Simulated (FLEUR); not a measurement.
## A series of single points on Cu3Pd

System: Cu3Pd (4 atoms in the cell).
Method: Kohn-Sham DFT of a periodic cell, LDA, all-electron, no spin polarisation (FLEUR MaX-R8.1 (later development tree)).

The 5 runs differ only in the geometry, by an even scaling of the cell at fixed fractional positions. The structure derives from an entry of the Crystallography Open Database.

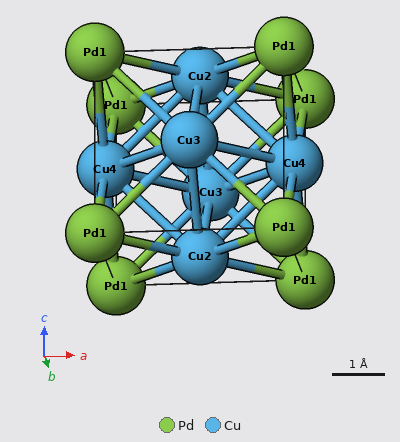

Figure 1. The structure of run 3 (ball-and-stick view of the cell of the calculation, seen at an oblique angle; atoms are numbered from 1 in the order of the input). An atom can appear more than once, as a periodic image.

**Input of run 3**
```
<?xml version="1.0" encoding="UTF-8" standalone="no"?>
<fleurInput fleurInputVersion="0.39">
   <comment>
      Cu3Pd                                                                                               
   </comment>
   <calculationSetup>
      <cutoffs Kmax="4.83" Gmax="15.0" GmaxXC="15.0" numbands="0"/>
      <scfLoop itmax="60" minDistance="0.00001" maxIterBroyd="15" imix="Anderson" alpha="0.05" precondParam="0.0" spinf="2.0" sdNocoIR="T"/>
      <coreElectrons ctail="T" frcor="F" kcrel="0" coretail_lmax="0"/>
      <xcFunctional name="vwn" relativisticCorrections="F"/>
      <magnetism jspins="1"/>
      <soc l_soc="F" theta="0.0" phi="0.0" spav="F"/>
      <expertModes spex="0" secvar="F"/>
      <geometryOptimization l_f="F" forcealpha="1.0" forcemix="BFGS" epsdisp="0.00001" epsforce="0.00001"/>
      <ldaU l_linMix="F" mixParam="0.05" spinf="1.0"/>
   </calculationSetup>
   <cell>
      <bzIntegration valenceElectrons="75.0" mode="hist" fermiSmearingEnergy="0.00183747">
         <kPointListSelection listName="default-1"/>
         <!-- k-points included here -->
         <xi:include xmlns:xi="http://www.w3.org/2001/XInclude" href="kpts.xml"> </xi:include>
      </bzIntegration>
      <!-- symmetry operations included here -->
      <xi:include xmlns:xi="http://www.w3.org/2001/XInclude" href="sym.xml"> </xi:include>
      <bulkLattice scale="1.0000000000">
         <bravaisMatrix>
            <row-1>    6.9863174826462000     0.0000000000000000     0.0000000000000000</row-1>
            <row-2>    0.0000000000000000     6.9863174826462000     0.0000000000000000</row-2>
            <row-3>    0.0000000000000000     0.0000000000000000     6.9145078899113992</row-3>
         </bravaisMatrix>
      </bulkLattice>
   </cell>
   <atomSpecies>
      <species name="Palladium (Pd)" element="Pd" atomicNumber="46">
         <mtSphere radius="2.39" gridPoints="813" logIncrement="0.016"/>
         <atomicCutoffs lmax="10" lnonsphr="10"/>
         <electronConfig flipSpins="F">
            <coreConfig>(1s1/2) (2s1/2) (2p1/2) (2p3/2) (3s1/2) (3p1/2) (3p3/2) (3d3/2) (3d5/2)</coreConfig>
            <valenceConfig>(4s1/2) (4p1/2) (4p3/2) (5s1/2) (4d3/2) (4d5/2)</valenceConfig>
            <stateOccupation state="(5s1/2)" spinUp="0.500000" spinDown="0.500000"/>
            <stateOccupation state="(4d3/2)" spinUp="1.800000" spinDown="1.800000"/>
            <stateOccupation state="(4d5/2)" spinUp="2.700000" spinDown="2.700000"/>
         </electronConfig>
         <energyParameters s="5" p="5" d="4" f="4"/>
         <lo type="SCLO" l="0" n="4" eDeriv="0"/>
         <lo type="SCLO" l="1" n="4" eDeriv="0"/>
         <lo type="SCLO" l="1" n="4" eDeriv="1"/>
         <lo type="SCLO" l="2" n="4" eDeriv="2"/>
         <lo type="SCLO" l="3" n="4" eDeriv="2"/>
      </species>
      <species name="Copper (Cu)" element="Cu" atomicNumber="29">
         <mtSphere radius="2.03" gridPoints="691" logIncrement="0.018"/>
         <atomicCutoffs lmax="8" lnonsphr="8"/>
         <electronConfig flipSpins="F">
            <coreConfig>(1s1/2) (2s1/2) (2p1/2) (2p3/2)</coreConfig>
            <valenceConfig>(3s1/2) (3p1/2) (3p3/2) (4s1/2) (3d3/2) (3d5/2)</valenceConfig>
            <stateOccupation state="(4s1/2)" spinUp="0.500000" spinDown="0.500000"/>
         </electronConfig>
         <energyParameters s="4" p="4" d="3" f="4"/>
         <lo type="SCLO" l="0" n="3" eDeriv="0"/>
         <lo type="SCLO" l="1" n="3" eDeriv="0"/>
         <lo type="SCLO" l="1" n="3" eDeriv="1"/>
         <lo type="SCLO" l="2" n="3" eDeriv="2"/>
         <lo type="SCLO" l="3" n="4" eDeriv="2"/>
      </species>
   </atomSpecies>
   <atomGroups>
      <atomGroup species="Palladium (Pd)">
         <relPos label="                   1">.0000000000 .0000000000 .0000000000</relPos>
         <force calculate="T" relaxXYZ="TTT"/>
      </atomGroup>
      <atomGroup species="Copper (Cu)">
         <relPos label="                   2">1.000/2.000 1.000/2.000 .0000000000</relPos>
         <force calculate="T" relaxXYZ="TTT"/>
      </atomGroup>
      <atomGroup species="Copper (Cu)">
         <relPos label="                   3">1.000/2.000 .0000000000 1.000/2.000</relPos>
         <relPos label="                   4">.0000000000 1.000/2.000 1.000/2.000</relPos>
         <force calculate="T" relaxXYZ="TTT"/>
      </atomGroup>
   </atomGroups>
   <output dos="F" band="F" slice="F">
      <checks vchk="F" cdinf="F"/>
      <bandDOS minEnergy="-.5*Htr" maxEnergy="0.5*Htr" sigma="0.015" storeEVData="T"/>
      <vacuumDOS vacdos="F" integ="F" star="F" nstars="0" locx1="0.0" locy1="0.0" locx2="0.0" locy2="0.0" nstm="0" tworkf="0.0"/>
      <unfoldingBand unfoldBand="F" supercellX="1" supercellY="1" supercellZ="1"/>
      <plotting iplot="0" polar="F">
         <plot TwoD="T" vec1="  1.0  0.0  0.0" vec2="  0.0  1.0  0.0" vec3="  0.0  0.0  1.0" zero="  0.0  0.0  0.0" file="plot"/>
      </plotting>
      <chargeDensitySlicing numkpt="0" minEigenval="0.0" maxEigenval="0.0" nnne="0" pallst="F"/>
      <specialOutput eonly="F"/>
      <moessbauerParams electricFieldGradient="T" isomerShift="T" coreHyperfine="T" valenceHyperfine="T"/>
      <magneticCircularDichroism mcd="F" energyLo="-10.0" energyUp="0.0"/>
   </output>
  <!-- We include the file relax.xml here to enable relaxations (see documentation) -->
  <xi:include xmlns:xi="http://www.w3.org/2001/XInclude" href="relax.xml"> <xi:fallback/> </xi:include>
</fleurInput>
```

Command:
```bash
inpgen -f crystal.txt -profile fastHighL; fleur_MPI
```

Run 2 has the same physical settings and fractional positions; its lattice vectors (Å) are:
```
   3.647034    0.000000    0.000000
   0.000000    3.647034    0.000000
   0.000000    0.000000    3.609548
```

**Results, with one run withheld**

```csv
run,volume per atom (Å³),"free energy per atom, from the lowest run given (meV)"
1,11.752,0.00
2,12.003,?
3,12.503,24.09
4,13.003,63.96
5,13.253,89.39
```

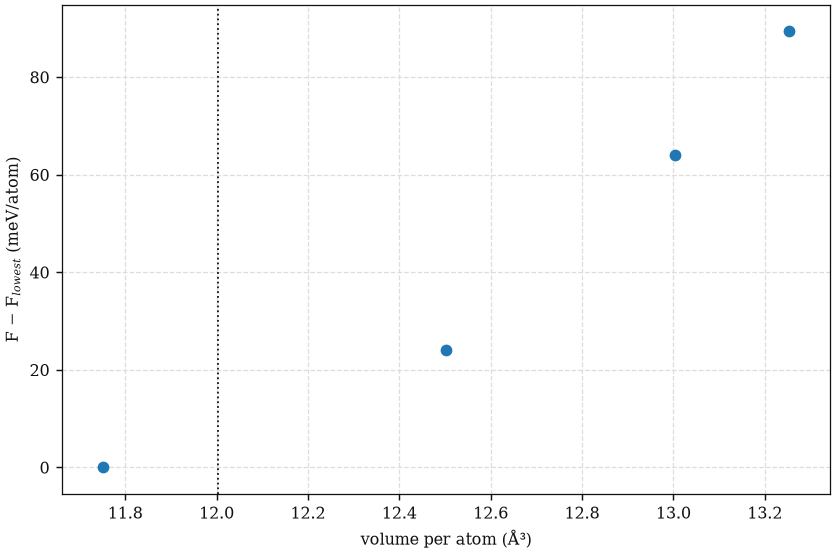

Figure 2. Free energy per atom of the runs given; the dotted line marks run 2.

What should run 2 give?

A quadratic polynomial in V^(−2/3) (the Birch–Murnaghan form), fitted to the 4 runs given, misses them by at most 0.10 meV per atom. With x = V^(−2/3) − 0.18463 Å⁻², it reads F = 30.897 − 7145.1 x + 4.128e+05 x² (meV per atom). At run 2 it gives 2.62 meV per atom, and the run itself gives 2.40. The fit has its minimum at 11.768 Å³ per atom, where V d²F/dV² gives 187 GPa. Cell shape and fractional positions are held, so this is the stiffness under even scaling; the relaxed bulk modulus wasn't computed.

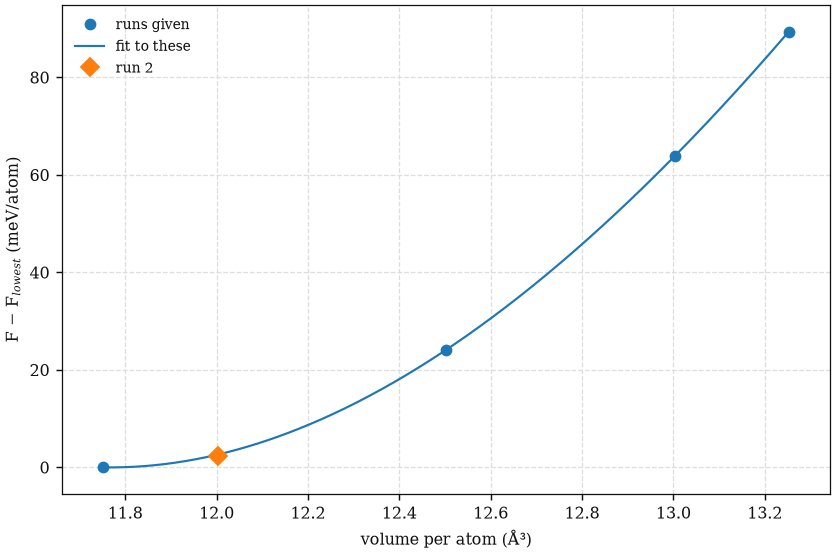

Figure 3. The fit and the withheld run.

**Output (run 2)**
```
Welcome to FLEUR        (www.flapw.de)
      MaX-Release 8.1          (www.max-centre.eu)

 ========== k-point set info ==========
 Selected k-point list: default-1
 k-point list type: mesh
 7 x 7 x 7
 Number of k points: 40

 ------------Calculation Setup---------------------------
 Number of MPI-tasks      :            1
 Number of PE/node        :            1
 Number of OMP-threads    :            1
 Most efficient MPI parallelization for:
           1           2           4           5           8          10          20          40
 Additional eigenvalue parallelization possible
 Number of basis functions:          778
 Approximate size of matrices (H+S) per k-point:         0.009 GB
 --------------------------------------------------------

 Iteration:     1   Distance:      37.80695939 me/bohr^3

 Iteration:     2   Distance:      25.36489012 me/bohr^3

 Iteration:     3   Distance:       9.54733051 me/bohr^3

 Iteration:     4   Distance:       7.04616531 me/bohr^3

 Iteration:     5   Distance:       5.55073404 me/bohr^3

 Iteration:     6   Distance:       1.70718861 me/bohr^3

 Iteration:     7   Distance:       2.23933861 me/bohr^3

 Iteration:     8   Distance:       1.54564067 me/bohr^3

 Iteration:     9   Distance:       0.79937734 me/bohr^3

 Iteration:    10   Distance:       0.14507627 me/bohr^3

 Iteration:    11   Distance:       0.11154005 me/bohr^3

 Iteration:    12   Distance:       0.05770922 me/bohr^3

 Iteration:    13   Distance:       0.01477630 me/bohr^3

 Iteration:    14   Distance:       0.00191217 me/bohr^3

 Iteration:    15   Distance:       0.00053919 me/bohr^3

 Iteration:    16   Distance:       0.00037573 me/bohr^3

 Iteration:    17   Distance:       0.00022936 me/bohr^3

 Iteration:    18   Distance:       0.00011168 me/bohr^3

 Iteration:    19   Distance:       0.00004820 me/bohr^3

 Iteration:    20   Distance:       0.00003152 me/bohr^3

 Iteration:    21   Distance:       0.00000454 me/bohr^3

 ********************************************************************
 Run finished successfully
 Stop message:
   all done
 ********************************************************************
```

Timing: 5 timed runs behind this (LDA equation of state; inputs of 4 atoms) took 2.8 to 3.6 min of wall time each (median 3.2 min), on one thread of Arm Neoverse V2. The hosts were shared with other jobs, which can slow a run.
